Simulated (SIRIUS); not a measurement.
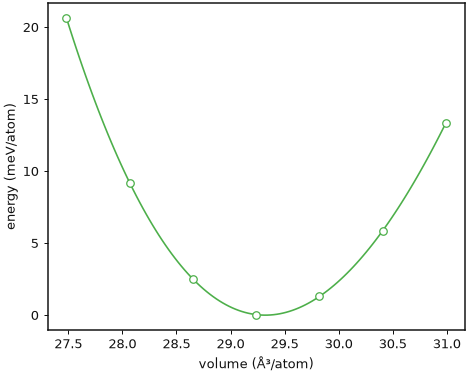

Plotted: energy against volume for InSe, space group R3m (No. 160).

The given structure:
```xyz
4
Lattice="2.0000 1.1547 8.4400 -2.0000 1.1547 8.4400 0.0000 -2.3094 8.4400" Properties=species:S:1:pos:R:3 pbc="T T T"
In    0.0000    0.0000   22.4994
In    0.0000    0.0000    0.0000
Se    0.0000    0.0000    4.3525
Se    0.0000    0.0000    9.7102
```

Method: all-electron LAPW DFT, no spin polarisation; energies at scaled volumes of the given cell, shape and fractions fixed, counted from the fit's minimum, third-order Birch-Murnaghan fit (SIRIUS 7.12.0). Level: PBEsol.

k mesh 8×8×8; occupations Fermi–Dirac; smearing width 0.05 eV; potentials all electron FP LAPW; program settings basis apw+lo standard, gk cutoff 3.62 1/bohr, pw cutoff 20 1/bohr.

Question: Give the fitted equation-of-state parameters.

Answer: A third-order Birch–Murnaghan fit gives V0 = 29.32 Å³/atom, B0 = 50.3 GPa and B′ = 5.1.

Caveats: shape and atomic fractions are frozen while scaling, which makes layered, chain and framework solids too stiff.

A run of the PBEsol equation of state behind this (4 atoms in its input) took 44 min (wall time) on 2 threads of Intel Xeon Platinum 8488C (Sapphire Rapids). The host was shared with other jobs.
